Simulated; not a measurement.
# The band structure of BaO₂

BaO₂, tetragonal, space group I4/mmm (No. 139), a = 3.734 Å and c = 6.640 Å. The plot shows bands computed with LDA (a plane-wave cutoff of 420 eV and 10 × 10 × 10 k-points). Dots are the computed points. Zero is the top of the valence band.

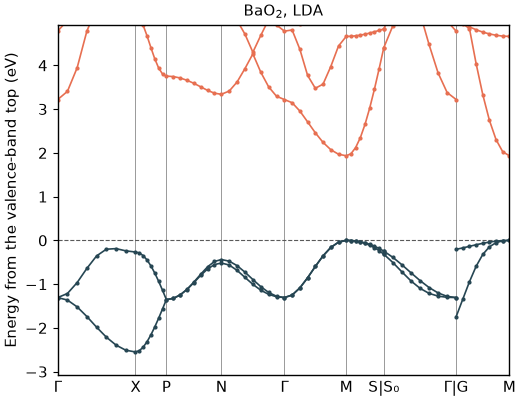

**Where on the path does the valence band peak?** At M.

**Where does the lowest empty state lie?** At M.

**Is the gap on this path direct, and how large is it?** Direct, 1.93 eV.

LDA as a rule gives too small a gap, so the measured one is probably larger. Spin–orbit coupling isn't included.

Measured cost of the runs behind these results (LDA, BaO2, 3 atoms, k-mesh 10×10×10, cutoff 420 eV), all on 2 threads of Arm Neoverse V2, shared host:

| run | dense mesh | wall time |
| --- | --- | --- |
| cell relaxation | – | 19 s |
| SCF, dense-mesh levels and bands, from a saved state | 16×16×16 | 6.9 s |
